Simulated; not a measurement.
# Single-point calculation, with input and output: W₂N₃

The run: single-point calculation of W₂N₃ (C2/m, 10 atoms in the cell). Method and program: DFT, PBEsol, plane waves, PAW, no spin polarisation.

The structure derives from a Materials Project entry. Some settings of this run were made unusual or wrong on purpose. Figures and captions count atoms from 1; the log counts them from 0 in places.

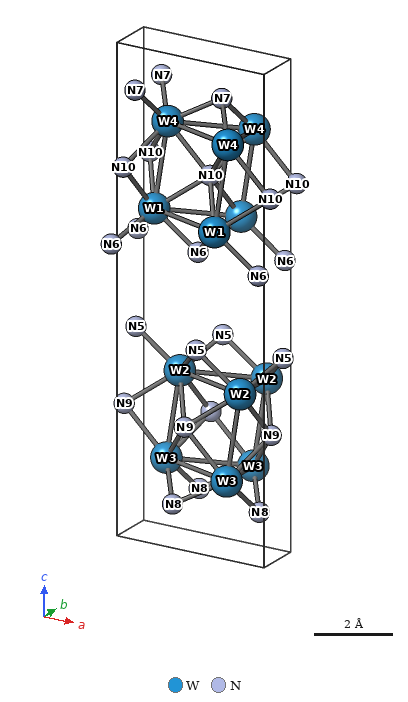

Figure 1. The structure as given in the input (ball-and-stick view of the cell 2 times as large as that of the calculation, set on its symmetry axes, seen slightly off an axis; atoms are numbered from 1 in the order of the input). An atom can appear more than once, as a periodic image.

Input file:
```yaml
crystal:
  lattice:
    - [-1.15386459, -1.9985521, 0.0]
    - [1.15386459, -1.9985521, 0.0]
    - [-0.5769323, -0.99927605, 12.71551647]
  atoms:
    - { symbol: W, position: [0.0039784072, 0.3333333333, 0.6587098523] }
    - { symbol: W, position: [0.4960215928, 0.6666666667, 0.3412901477] }
    - { symbol: W, position: [0.5873117405, 0.6666666667, 0.1587098523] }
    - { symbol: W, position: [-0.0873117405, 0.3333333333, 0.8412901477] }
    - { symbol: "N", position: [0.1277425719, 0.3333333333, 0.4111815229] }
    - { symbol: "N", position: [0.3722574281, 0.6666666667, 0.5888184771] }
    - { symbol: "N", position: [0.2110759052, 0.6666666667, 0.9111815229] }
    - { symbol: "N", position: [0.2889240948, 0.3333333333, 0.0888184771] }
    - { symbol: "N", position: [0.2083333333, 0.3333333333, 0.25] }
    - { symbol: "N", position: [0.2916666667, 0.6666666667, 0.75] }
basis:
  ecutwfc: 420
kpoints:
  mp_grid: { grid: [15, 15, 3] }
hamiltonian:
  xc: pbesol
scf:
  occupations: { method: gaussian, width: 0.15 }
  max_iter: 75
output:
  forces: true
  eigenvalues: true
  stress: true
```

Hardware: 2 threads of Intel Xeon @ 2.80GHz (Skylake/Cascade Lake), 24 GiB of memory available, shared host.

Launched with:
```bash
dft run input.yaml --threads 2 --pin off --max-ram 5120MiB --backend cpu --events-out ev --progress --plain --runs-dir out
```

Log:
```
Warning: crystal.symmetry: narrowed to the stabiliser of the k-point mesh — unitary ops 4 → 2; excluded 2 operations that carry a point of the 15×15×3 mesh (shift [0, 0, 0]) off the mesh (the run samples exactly the mesh kpoints.mp_grid names, as under crystal.symmetry.detect: false, and its converged state has the mesh's symmetry, not the crystal's; ε∞, the Born charges and the force constants of a linear response (`dielectric:` by the response, `phonons.method: dfpt`) are averaged over those of the crystal's operations that the state keeps within a tolerance, where `mesh_tensors`, `unaveraged_element` or `gamma_mean_max_change_ev_ang2` stands beside them; a row that `dielectric.field_direction` solves alone is averaged likewise, with nothing beside; a Γ-centred mesh of equal divisions is mapped onto itself by every operation and keeps the whole group, as does a half-shifted one under kpoints.further_shifts: images)
Engine: dft, x86_64-unknown-linux-gnu
Pseudopotentials: kind: paw
Pseudopotential: W, paw, valence charge 14, recommended cutoff 420 eV (normal), W.paw
Pseudopotential: N, paw, valence charge 5, recommended cutoff 420 eV (normal), N.paw
Functional definition: PBEsol
  exchange = pbesol_x
  correlation = pbesol_c
Crystal: 10 atoms, lattice volume = 58.645 Å³
Basis set: ecut = 420 eV, 1131 PW (Γ), exchange–correlation on 32×32×180 points (8 copies of the dense FFT grid, shifted against one another)
Bands: 53, of which v1, the nominal top of the filled ones, is band 43 counted from 1 (42 counted from 0)
Symmetry: 2 space group operations
k-points: 338 of 675
Non-local potential: W, projectors of the file, l = 0: 3, l = 1: 2, l = 2: 2, l = 3: 1
Non-local potential: N, projectors of the file, l = 0: 2, l = 1: 2, l = 2: 1
PAW form: soft (Blöchl's): semilocal exchange-correlation on the pseudo side does not see the compensation charge
PAW frozen core: W, regenerated for the run's functional, and the local potential with it (the file was generated under x = pbe(κ = 0.804, μ = 0.2195149727645171), c = pbe(β = 0.06672455060314922))
PAW frozen core: N, regenerated for the run's functional, and the local potential with it (the file was generated under x = pbe(κ = 0.804, μ = 0.2195149727645171), c = pbe(β = 0.06672455060314922))
PAW one-centre angular grid: W, 590 points (default); XC on 64 Gauss nodes
PAW one-centre angular grid: N, 110 points (default); XC on 64 Gauss nodes
Initial density: superposition of atomic densities (neutral atoms: chi_scale 0, normalization atom), corrected by the library's trained network
Initial wavefunctions: pseudopotential atomic-orbital guess
Functional: x = pbesol(κ = 0.804, μ = 0.12345679012345678), c = pbesol(β = 0.046)
SCF iter   1: F=—  HF=-43222.451536 eV  |F-HF|=—  |Δ(HF+E_count)|=         —  Δρ=1.26e-1  dr2=4.31e1  ethr=1.77e-3  ⟨swp⟩=7.4  Hψ=90142  notcnv=0  defer=928
preconditioner: auto → LDOS  [metal: Δε(μ)=0.003 eV  Ē_g=15.947 eV  σ=0.150 eV  W_gap=0.01  n_scr=10 (ndim 8)  ℏωp=35.6 eV  f_vac=0.028  D(μ)=2.33/eV (n_scr^D=10)  β→1.0]
SCF iter   2: F=—  HF=-43219.558525 eV  |F-HF|=—  |Δ(HF+E_count)|=    2.89e0  Δρ=1.22e-1  dr2=1.90e1  ethr=1.77e-3  ⟨swp⟩=7.8  Hψ=72161  notcnv=0  defer=1270
preconditioner: auto → Kerker (q_TF=auto, 2.908 Å⁻¹)  [metal: Δε(μ)=0.001 eV  Ē_g=16.124 eV  σ=0.150 eV  W_gap=0.00  n_scr=10 (ndim 8)  ℏωp=35.6 eV  f_vac=0.004  D(μ)=3.27/eV (n_scr^D=22)  β→0.5]
SCF iter   3: F=—  HF=-43215.597089 eV  |F-HF|=—  |Δ(HF+E_count)|=    3.96e0  Δρ=2.76e-2  dr2=4.55e-1  ethr=1.77e-3  ⟨swp⟩=5.8  Hψ=51218  notcnv=0  defer=1158
SCF iter   4: F=—  HF=-43215.480561 eV  |F-HF|=—  |Δ(HF+E_count)|=   1.17e-1  Δρ=7.94e-3  dr2=4.94e-2  ethr=5.29e-4  ⟨swp⟩=2.8  Hψ=38813  notcnv=0  defer=1173
SCF iter   5: F=—  HF=-43215.470967 eV  |F-HF|=—  |Δ(HF+E_count)|=   9.59e-3  Δρ=2.80e-3  dr2=1.82e-2  ethr=5.75e-5  ⟨swp⟩=2.2  Hψ=27252  notcnv=0  defer=1173
SCF iter   6: F=—  HF=-43215.469276 eV  |F-HF|=—  |Δ(HF+E_count)|=   1.69e-3  Δρ=1.40e-3  dr2=4.18e-3  ethr=2.12e-5  ⟨swp⟩=2.1  Hψ=23145  notcnv=0  defer=1173
SCF iter   7: F=—  HF=-43215.469259 eV  |F-HF|=—  |Δ(HF+E_count)|=   1.68e-5  Δρ=6.08e-4  dr2=6.47e-4  ethr=4.87e-6  ⟨swp⟩=2.1  Hψ=22810  notcnv=0  defer=1173
SCF iter   8: F=—  HF=-43215.469204 eV  |F-HF|=—  |Δ(HF+E_count)|=   5.58e-5  Δρ=1.28e-4  dr2=4.79e-5  ethr=7.52e-7  ⟨swp⟩=2.3  Hψ=25019  notcnv=0  defer=1173
SCF iter   9: F=—  HF=-43215.469239 eV  |F-HF|=—  |Δ(HF+E_count)|=   3.53e-5  Δρ=3.49e-5  dr2=1.69e-6  ethr=5.57e-8  ⟨swp⟩=2.4  Hψ=27232  notcnv=0  defer=1173
SCF iter  10: F=—  HF=-43215.469239 eV  |F-HF|=—  |Δ(HF+E_count)|=   2.21e-7  Δρ=1.12e-5  dr2=1.31e-7  ethr=1.97e-9  ⟨swp⟩=2.9  Hψ=35375  notcnv=0  defer=1173
SCF iter  11: F=-43215.469239 eV  HF=-43215.469239 eV  |F-HF|=1.54e-9  |Δ(HF+E_count)|=   1.71e-8  Δρ=1.89e-6  dr2=2.74e-9  ethr=1.16e-10  ⟨swp⟩=19.6  Hψ=110853  notcnv=0
SCF 1 converged in 11 iterations: F = -43215.469239 eV  dr2 = 2.74e-9
  greatest PAW one-centre occupation: 1.000 electrons in one spin orbital (limit 2), on the W atom at site 3 (counted from 0), in its partial waves of l = 1
```

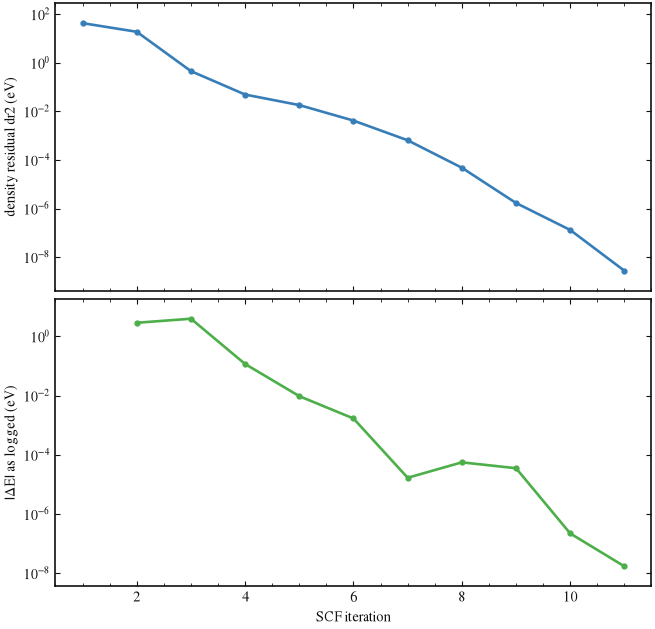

Figure 2. Convergence of the self-consistent field: density residual dr2 and size of the energy change against the SCF iteration. The residual falls at every step.

```
SCF converged after 11 iterations
Free energy (F): -43215.469239 eV
Harris-Foulkes:  -43215.469239 eV  (|F-HF|=1.54e-9)
Internal energy: -43215.434271 eV  (E = F + TS)
E sigma→0 (E₀):  -43215.451755 eV
Entropy (-TS):   -0.034968 eV (-3.497 meV/atom)
Fermi energy:    33.089214 eV
--- Per-component energies (eV) ---
  E_band       = 710.613203
  E_kinetic    = 3006.125687
  E_local      = -4899.637940  (includes V_loc(G=0)·N_el)
  E_nonlocal   = 364.482284
  E_hartree    = 2231.340479
  E_xc         = -1516.494354
  E_vxc        = -1536.471484  (∫ρ·V_xc dr)
  E_paw        = -34536.192355  (= ΣΔE_a)
  E_vpaw       = -686.564963  (= ΣTr[D̂ρ^β])
  E_aug_tail   = 0.000449  (compensation charges beyond the density's cutoff)
  E_ewald      = -7866.114283
  E_core_change = 1.055762  (= ΣΔE_core)
  E_smearing   = -0.034968  (= −TS)
  E_closure    = 0.000000  (closes the sum)
  Σ components = -43215.469239   (vs F -43215.469239, Δ=0.00e0)
--- Forces (eV/Å), atoms counted from 1 ---
  atom   1  W      0.03476971    -0.01838572     4.05520536
  atom   2  W     -0.03476971     0.01838572    -4.05520536
  atom   3  W      0.11624339    -0.06378026     4.46160756
  atom   4  W     -0.11624339     0.06378026    -4.46160756
  atom   5  N      0.01051211    -0.00719766    34.01766054
  atom   6  N     -0.01051211     0.00719766   -34.01766054
  atom   7  N      0.22728254    -0.12578582    34.40862363
  atom   8  N     -0.22728254     0.12578582   -34.40862363
  atom   9  N     -0.00052332     0.00208228    -0.06949268
  atom  10  N      0.00052332    -0.00208228     0.06949268
  max |Σ_I F_I| component: 0.00e0 eV/Å
--- Stress (GPa, compression-positive) ---
      896.414292       0.502271      -0.650660
        0.502271     897.051978       0.469539
       -0.650660       0.469539     741.741125
  P = ⅓ Tr σ = 845.0691 GPa (8450.691 kbar)
--- Band table (eV; the first three rows and the last of 338) ---
  k-point 0: bands = ["-42.9447", "-42.9445", "-42.6711", "-42.6709", "-10.4720", "-10.4605", "-7.7608", "-7.7410", "-5.0973", "-5.0973", "-5.0963", "-5.0962", "-4.8320", "-4.8320", "-4.8312", "-4.8311", "9.9748", "10.1311", "13.7601", "14.0464", "18.6940", "19.2598", "19.7054", "19.9091", "21.4877", "22.3986", "22.3991", "22.3994", "22.3999", "22.4733", "23.9811", "23.9859", "23.9866", "23.9955", "25.7653", "25.7772", "25.7773", "25.7907", "28.7151", "29.1883", "32.0407", "33.6116", "33.6398", "33.6408", "33.6692", "34.4734", "35.4662", "36.6173", "37.6910", "37.7059", "37.7063", "37.7205", "38.5672"]
  k-point 1: bands = ["-42.9446", "-42.9445", "-42.6710", "-42.6709", "-10.4692", "-10.4634", "-7.7558", "-7.7459", "-5.0974", "-5.0972", "-5.0963", "-5.0962", "-4.8322", "-4.8319", "-4.8312", "-4.8311", "10.0122", "10.0904", "13.8313", "13.9745", "18.8297", "19.1210", "19.7195", "19.8159", "21.7787", "22.2594", "22.3977", "22.3993", "22.4006", "22.4008", "23.9769", "23.9837", "23.9929", "23.9957", "25.7605", "25.7696", "25.7864", "25.7933", "28.7984", "29.0238", "32.5651", "33.6027", "33.6185", "33.6593", "33.6781", "33.6784", "35.9701", "36.4490", "37.6867", "37.6959", "37.7154", "37.7255", "38.6940"]
  k-point 2: bands = ["-42.8996", "-42.8994", "-42.6268", "-42.6266", "-10.3995", "-10.3881", "-7.7057", "-7.6862", "-5.5265", "-5.5264", "-5.2262", "-5.2260", "-5.1784", "-5.1784", "-4.9078", "-4.9078", "10.3148", "10.4727", "14.1139", "14.4267", "18.3739", "18.9683", "19.8595", "20.0378", "21.3481", "22.2282", "22.3429", "22.4539", "22.6824", "22.6827", "23.7208", "23.7432", "24.2350", "24.2362", "25.5352", "25.5358", "25.6359", "25.8372", "28.0662", "28.5987", "32.2450", "33.4981", "33.4991", "33.8361", "33.8803", "34.4582", "36.0606", "37.2189", "37.7963", "37.8183", "38.1558", "38.1564", "38.8623"]
  k-point 337: bands = ["-41.8063", "-41.8062", "-41.5556", "-41.5556", "-12.1220", "-12.1211", "-11.6031", "-11.6021", "-8.4460", "-8.4428", "-6.9846", "-6.9844", "-6.6152", "-6.6150", "-6.1458", "-6.1411", "10.6678", "10.6990", "14.0406", "14.0698", "14.9903", "15.0725", "17.6277", "17.7339", "20.5528", "20.5623", "22.1559", "22.2481", "23.7129", "24.2836", "25.5128", "25.6412", "26.4908", "26.8685", "27.0828", "27.8448", "28.2411", "28.9374", "29.8886", "29.9559", "32.5924", "33.3400", "34.7180", "35.3342", "39.2988", "39.4626", "39.9268", "39.9637", "40.8271", "40.8634", "41.6150", "42.1895", "42.7679"]
```

What the run reported:

```tsv
quantity	value
outcome	converged
space group (tolerance 0.01 Å)	C2/m (12)
electrons treated	86
free energy	−43215.4692 eV
Fermi energy	33.089 eV
gap on the k-point mesh	none (metallic)
pressure	845.07 GPa
largest force (length of the vector)	34.410 eV/Å
wall time	34 s (CPU time 68 s)
peak memory	0.99 GiB
```

The input was spoiled on purpose: a lattice far too small (`crystal.lattice`). The atoms are squeezed together and the pressure is enormous. The run converged all the same; its numbers are those of the faulty input and shouldn't be used. The program warns: the k-point mesh lowers the symmetry that the run can use.
